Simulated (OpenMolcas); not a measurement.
# Multiconfigurational calculation for Fe⁴⁺

Fe⁴⁺, among 6 point charges of −2.2 e at 2.03 Å, octahedron (Oh), whose field is part of the energies. Computed at this level: state-averaged SS-CASPT2, IPEA shift 0.25, imaginary shift 0.1 hartree, closed shells 3s 3p correlated, active space 4 electrons in the shell 3d, basis ANO-RCC-VDZP, DKH2 scalar Hamiltonian, spin-orbit coupling by RASSI with atomic mean-field integrals (OpenMolcas).

**Input file**
```
&GATEWAY
Coord
1

Fe 0.0 0.0 0.0
Basis=ANO-RCC-VDZP
Group=XYZ
NoMove
AngMom=0.0 0.0 0.0
AMFI
XField
3 Angstrom 0
2.030000 0.000000 0.000000 -2.200000
0.000000 2.030000 0.000000 -2.200000
0.000000 0.000000 2.030000 -2.200000
&SEWARD
&RASSCF
FileOrb=start.orb
Symmetry=1
Spin=5
nActEl=4 0 0
Inactive=3 6
Ras2=5 0
CIRoot=5 5 1
SDav=5
CIMx=300
Iter=120 100
PrWF=0.3
OrbListing=Nothing
MaxOrb=0
>>> COPY $Project.JobIph JOB001
&RASSCF
FileOrb=start.orb
Symmetry=1
Spin=3
nActEl=4 0 0
Inactive=3 6
Ras2=5 0
CIRoot=45 45 1
SDav=45
CIMx=300
Iter=120 100
PrWF=0.3
OrbListing=Nothing
MaxOrb=0
>>> COPY $Project.JobIph JOB002
&RASSCF
FileOrb=start.orb
Symmetry=1
Spin=1
nActEl=4 0 0
Inactive=3 6
Ras2=5 0
CIRoot=50 50 1
SDav=50
CIMx=300
Iter=120 100
PrWF=0.3
OrbListing=Nothing
MaxOrb=0
>>> COPY $Project.JobIph JOB003
&RASSI
NrOfJobIphs=3 5 45 50
1 2 3 4 5
1 2 3 4 5 6 7 8 9 10 11 12 13 14 15 16 17 18 19 20 21 22 23 24 25 26 27
28 29 30 31 32 33 34 35 36 37 38 39 40 41 42 43 44 45
1 2 3 4 5 6 7 8 9 10 11 12 13 14 15 16 17 18 19 20 21 22 23 24 25 26 27
28 29 30 31 32 33 34 35 36 37 38 39 40 41 42 43 44 45 46 47 48 49 50
IphNames
JOB001
JOB002
JOB003
EJob
SpinOrbit
DIPRint=1.0
SOCoupling=1000.0
Subsets=2
Property=9
'ANGMOM' 1 'ANGMOM' 2 'ANGMOM' 3 'MLTPL  1' 1 'MLTPL  1' 2 'MLTPL  1' 3
'AMFI' 1 'AMFI' 2 'AMFI' 3
SOProperty=3
'ANGMOM' 1 'ANGMOM' 2 'ANGMOM' 3
>>> COPY JOB001 $Project.JobIph
&CASPT2
Multistate=5 1 2 3 4 5
NoMult
Frozen=2 3
IPEA=0.25
Imaginary=0.1
MaxIter=60
WThr=0.0 0.3 0.05
PrWF=0.5
NoMix
>>> COPY JOB002 $Project.JobIph
&CASPT2
Multistate=45 1 2 3 4 5 6 7 8 9 10 11 12 13 14 15 16 17 18 19 20 21 22
23 24 25 26 27 28 29 30 31 32 33 34 35 36 37 38 39 40 41 42 43 44 45
NoMult
Frozen=2 3
IPEA=0.25
Imaginary=0.1
MaxIter=60
WThr=0.0 0.3 0.05
PrWF=0.5
NoMix
>>> COPY JOB003 $Project.JobIph
&CASPT2
Multistate=50 1 2 3 4 5 6 7 8 9 10 11 12 13 14 15 16 17 18 19 20 21 22
23 24 25 26 27 28 29 30 31 32 33 34 35 36 37 38 39 40 41 42 43 44 45 46
47 48 49 50
NoMult
Frozen=2 3
IPEA=0.25
Imaginary=0.1
MaxIter=60
WThr=0.0 0.3 0.05
PrWF=0.5
NoMix
```

The file start.orb holds starting orbitals from an earlier step. A driver script formed the levels outside the program, from RASSI's spin-orbit matrix and the CASPT2 energies (for multi-state variants, the effective Hamiltonian), averaged over the components of each term or state. The log and the time are those of the CASPT2 step.

Command:
```bash
OMP_NUM_THREADS=1 MOLCAS_MEM=1689 MOLCAS_PROJECT=a pymolcas a.inp > a.log  # once for each step of the input, in one work folder
```

**The program's output (extracts)**
```
--- CASPT2 ---
Orbital specifications:
      -----------------------

      Symmetry species                           1   2
                                                ag  au
      Frozen orbitals                            2   3
      Inactive orbitals                          1   3
      Active orbitals                            5   0
      Secondary orbitals                         7  13
      Deleted orbitals                           0   0
      Number of basis functions                 15  19
Type of calculation                        SS-CASPT2
      Fock operator                              state-specific
      IPEA shift                                 0.25
      Real shift                                 0.00
      Imaginary shift                            0.10
      The input orbitals will be transformed to quasi-canonical
Reference energy:       -1281.2700097066
      E2 (Non-variational):      -0.2301678677
      Shift correction:          -0.0000482587
      E2 (Variational):          -0.2302161264
      Total energy:           -1281.5002258330
      Residual norm:              0.0000002443
      Reference weight:           0.96914
      Contributions to the CASPT2 correlation energy
      Active & Virtual Only:         -0.0249173971
      One Inactive Excited:          -0.1142781696
      Two Inactive Excited:          -0.0909723011
Reference energy:       -1281.2700097066
      E2 (Non-variational):      -0.2302381773
      Shift correction:          -0.0000483588
      E2 (Variational):          -0.2302865361
      Total energy:           -1281.5002962427
      Residual norm:              0.0000002594
      Reference weight:           0.96911
      Contributions to the CASPT2 correlation energy
      Active & Virtual Only:         -0.0249170752
      One Inactive Excited:          -0.1143507157
      Two Inactive Excited:          -0.0909703864
::    CASPT2 Root  1     Total energy:  -1281.50022583
::    CASPT2 Root  2     Total energy:  -1281.50029624
::    CASPT2 Root  3     Total energy:  -1281.48983313
::    CASPT2 Root  4     Total energy:  -1281.48983313
::    CASPT2 Root  5     Total energy:  -1281.48980387
--- CASPT2 ---
Orbital specifications:
      -----------------------

      Symmetry species                           1   2
                                                ag  au
      Frozen orbitals                            2   3
      Inactive orbitals                          1   3
      Active orbitals                            5   0
      Secondary orbitals                         7  13
      Deleted orbitals                           0   0
      Number of basis functions                 15  19
Type of calculation                        SS-CASPT2
      Fock operator                              state-specific
      IPEA shift                                 0.25
      Real shift                                 0.00
      Imaginary shift                            0.10
      The input orbitals will be transformed to quasi-canonical
Reference energy:       -1281.1510665725
      E2 (Non-variational):      -0.2313901047
      Shift correction:          -0.0000516907
      E2 (Variational):          -0.2314417955
      Total energy:           -1281.3825083680
      Residual norm:              0.0000000960
      Reference weight:           0.96871
      Contributions to the CASPT2 correlation energy
      Active & Virtual Only:         -0.0241370715
      One Inactive Excited:          -0.1206819447
      Two Inactive Excited:          -0.0865710886
Reference energy:       -1281.1510665725
      E2 (Non-variational):      -0.2313903978
      Shift correction:          -0.0000516312
      E2 (Variational):          -0.2314420290
      Total energy:           -1281.3825086015
      Residual norm:              0.0000000953
      Reference weight:           0.96872
      Contributions to the CASPT2 correlation energy
      Active & Virtual Only:         -0.0241213715
      One Inactive Excited:          -0.1206978460
      Two Inactive Excited:          -0.0865711803
::    CASPT2 Root  1     Total energy:  -1281.38250837
::    CASPT2 Root  2     Total energy:  -1281.38250860
::    CASPT2 Root  3     Total energy:  -1281.38252103
::    CASPT2 Root  4     Total energy:  -1281.37922947
::    CASPT2 Root  5     Total energy:  -1281.37945355
::    CASPT2 Root  6     Total energy:  -1281.37545788
::    CASPT2 Root  7     Total energy:  -1281.37545851
::    CASPT2 Root  8     Total energy:  -1281.37549643
::    CASPT2 Root  9     Total energy:  -1281.37688436
::    CASPT2 Root 10     Total energy:  -1281.37695092
::    CASPT2 Root 11     Total energy:  -1281.37684165
::    CASPT2 Root 12     Total energy:  -1281.37177950
::    CASPT2 Root 13     Total energy:  -1281.37178028
::    CASPT2 Root 14     Total energy:  -1281.37176002
::    CASPT2 Root 15     Total energy:  -1281.37202845
::    CASPT2 Root 16     Total energy:  -1281.36618480
::    CASPT2 Root 17     Total energy:  -1281.36605001
::    CASPT2 Root 18     Total energy:  -1281.36620450
::    CASPT2 Root 19     Total energy:  -1281.35886964
::    CASPT2 Root 20     Total energy:  -1281.35394949
::    CASPT2 Root 21     Total energy:  -1281.35398755
::    CASPT2 Root 22     Total energy:  -1281.35387759
::    CASPT2 Root 23     Total energy:  -1281.35284589
::    CASPT2 Root 24     Total energy:  -1281.35284582
::    CASPT2 Root 25     Total energy:  -1281.35288770
::    CASPT2 Root 26     Total energy:  -1281.35263885
::    CASPT2 Root 27     Total energy:  -1281.35271014
::    CASPT2 Root 28     Total energy:  -1281.34398824
::    CASPT2 Root 29     Total energy:  -1281.34402694
::    CASPT2 Root 30     Total energy:  -1281.34400117
--- CASPT2 ---
Orbital specifications:
      -----------------------

      Symmetry species                           1   2
                                                ag  au
      Frozen orbitals                            2   3
      Inactive orbitals                          1   3
      Active orbitals                            5   0
      Secondary orbitals                         7  13
      Deleted orbitals                           0   0
      Number of basis functions                 15  19
Type of calculation                        SS-CASPT2
      Fock operator                              state-specific
      IPEA shift                                 0.25
      Real shift                                 0.00
      Imaginary shift                            0.10
      The input orbitals will be transformed to quasi-canonical
Reference energy:       -1281.0910141559
      E2 (Non-variational):      -0.2328169023
      Shift correction:          -0.0000519961
      E2 (Variational):          -0.2328688984
      Total energy:           -1281.3238830543
      Residual norm:              0.0000000661
      Reference weight:           0.96843
      Contributions to the CASPT2 correlation energy
      Active & Virtual Only:         -0.0226481268
      One Inactive Excited:          -0.1273177492
      Two Inactive Excited:          -0.0828510263
Reference energy:       -1281.0910141559
      E2 (Non-variational):      -0.2328900000
      Shift correction:          -0.0000520687
      E2 (Variational):          -0.2329420687
      Total energy:           -1281.3239562246
      Residual norm:              0.0000000655
      Reference weight:           0.96841
      Contributions to the CASPT2 correlation energy
      Active & Virtual Only:         -0.0226605800
      One Inactive Excited:          -0.1273574005
      Two Inactive Excited:          -0.0828720195
::    CASPT2 Root  1     Total energy:  -1281.32388305
::    CASPT2 Root  2     Total energy:  -1281.32395622
::    CASPT2 Root  3     Total energy:  -1281.32420473
::    CASPT2 Root  4     Total energy:  -1281.32413867
::    CASPT2 Root  5     Total energy:  -1281.32366050
::    CASPT2 Root  6     Total energy:  -1281.32022444
::    CASPT2 Root  7     Total energy:  -1281.32338296
::    CASPT2 Root  8     Total energy:  -1281.32358612
::    CASPT2 Root  9     Total energy:  -1281.32364500
::    CASPT2 Root 10     Total energy:  -1281.32107097
::    CASPT2 Root 11     Total energy:  -1281.31847539
::    CASPT2 Root 12     Total energy:  -1281.31853190
::    CASPT2 Root 13     Total energy:  -1281.31881917
::    CASPT2 Root 14     Total energy:  -1281.31309054
::    CASPT2 Root 15     Total energy:  -1281.31306087
::    CASPT2 Root 16     Total energy:  -1281.31292045
::    CASPT2 Root 17     Total energy:  -1281.31523738
::    CASPT2 Root 18     Total energy:  -1281.31519961
::    CASPT2 Root 19     Total energy:  -1281.30248034
::    CASPT2 Root 20     Total energy:  -1281.30233306
::    CASPT2 Root 21     Total energy:  -1281.30130401
::    CASPT2 Root 22     Total energy:  -1281.30232623
::    CASPT2 Root 23     Total energy:  -1281.29761720
::    CASPT2 Root 24     Total energy:  -1281.27954182
::    CASPT2 Root 25     Total energy:  -1281.28007527
::    CASPT2 Root 26     Total energy:  -1281.26630985
::    CASPT2 Root 27     Total energy:  -1281.26650939
::    CASPT2 Root 28     Total energy:  -1281.26649893
::    CASPT2 Root 29     Total energy:  -1281.24207992
::    CASPT2 Root 30     Total energy:  -1281.24221601
```

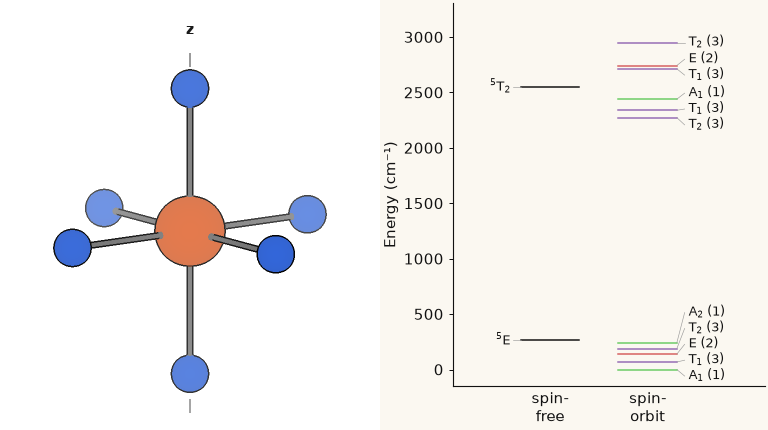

*Fe⁴⁺ (3d⁴) among 6 point charges of −2.2 e at 2.03 Å, arranged as: octahedron (Oh), with its levels. Labels give the representation in O, Td, D4 or D3 as the site allows (double group for half-integer spin) where it could be assigned and, in brackets, the degeneracy; spin-free states, where drawn, share the zero of the spin-orbit levels.*

The ground level is A₁, non-degenerate, 100 % from states of spin multiplicity 5. The next level lies at 68 cm⁻¹ (T₁). The lowest spin-free state is ⁵E, from the free-ion D term; of the same spin there follows at 2,290 cm⁻¹ (⁵T₂) above it.

**Summary**

| quantity | value |
| --- | --- |
| outcome | converged; degenerate states are split by up to 258 cm⁻¹ |
| energy of the lowest spin-free term | −1281.50026 hartree |
| energy of the lowest spin-orbit level | −1281.50146 hartree |
| CASPT2 correlation energy | −0.2303 hartree |
| largest spread among components of a term | 258.2 cm⁻¹ |
| lowest reference weight | 0.957 |
| hardware | 1 CPU thread, shared host |
| wall time | 5 s |

**Remarks**

The components of ¹T1, which symmetry makes degenerate, are split by 258 cm⁻¹ in CASPT2, and those of 8 more by over 50 cm⁻¹. This is an artefact; the levels of such states rest on averages and are uncertain by about as much. To bear in mind: orbital doublet at a regular site, Jahn-Teller distortion not allowed for; point charges lack covalency, field too small at true ligand charges; small active space favours high spin, ground spin may be wrong.
